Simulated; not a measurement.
# Infrared spectrum of CaS from first principles

Oldhamite (CaS) in the cubic space group Fm3̄m, a = 5.562 Å. The modes were computed with LDA by linear response (a plane-wave cutoff of 980 eV and 8 × 8 × 8 k-points). Each line is drawn with a width of 8 cm⁻¹, chosen for the plot; the lines are those of transverse modes, and the longitudinal ones of polar modes lie higher.

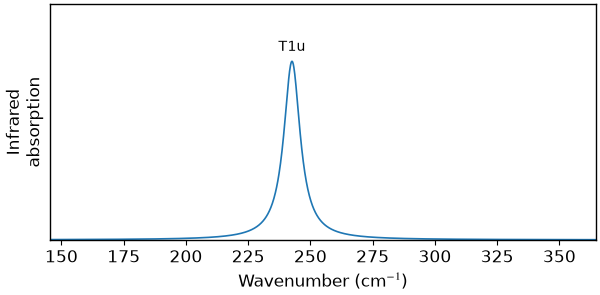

With two atoms in the primitive cell there are 3 optical modes. The two transverse ones lie at 242.6 cm⁻¹; the longitudinal one is lifted by its electric field. No mode appears in both spectra, as must be in a crystal with inversion symmetry. The vibrations raise the dielectric constant from 5.40 (electrons alone) to 11.45. By the Lyddane–Sachs–Teller relation the longitudinal partner of the single infrared mode then lies at 353 cm⁻¹.

The run (DFPT phonons and Raman tensors, LDA, CaS, 2 atoms, k-mesh 8×8×8, cutoff 979.6 eV) took 2.2 min on 2 threads of Intel Xeon Platinum 8488C (Sapphire Rapids), shared host.
